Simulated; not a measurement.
# Infrared lines of NaCl

NaCl in the cubic space group Pm3̄m; a = 3.369 Å. Zone-centre modes computed with LDA by linear response. Each line is drawn with a width of 4 cm⁻¹, chosen for the plot; the lines are those of transverse modes, and the longitudinal ones of polar modes lie higher.

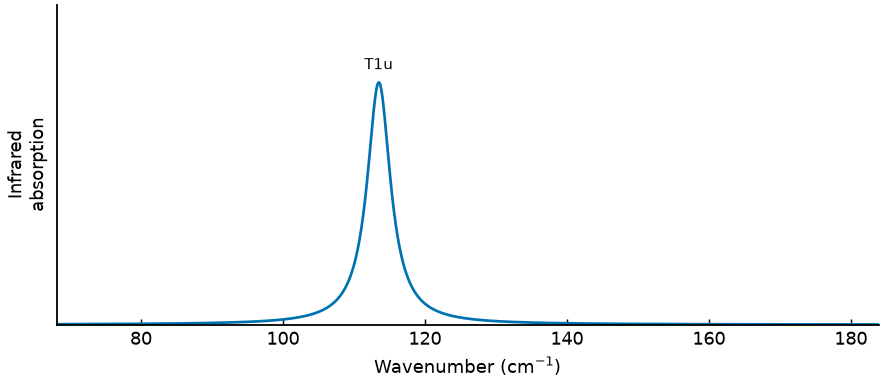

With two atoms in the primitive cell there are 3 optical modes. The two transverse ones lie at 113.5 cm⁻¹; the longitudinal one is lifted by its electric field. The vibrations raise the dielectric constant from 2.90 (electrons alone) to 12.66. By the Lyddane–Sachs–Teller relation the longitudinal partner of the single infrared mode then lies at 237 cm⁻¹.

This is not the usual form of NaCl, which has the space group Fm3̄m.

Cost of the run (DFPT phonons, LDA, NaCl, 2 atoms, k-mesh 8×8×8, cutoff 1197.3 eV): 32 s of wall time on 2 threads of Arm Neoverse V1, shared host.
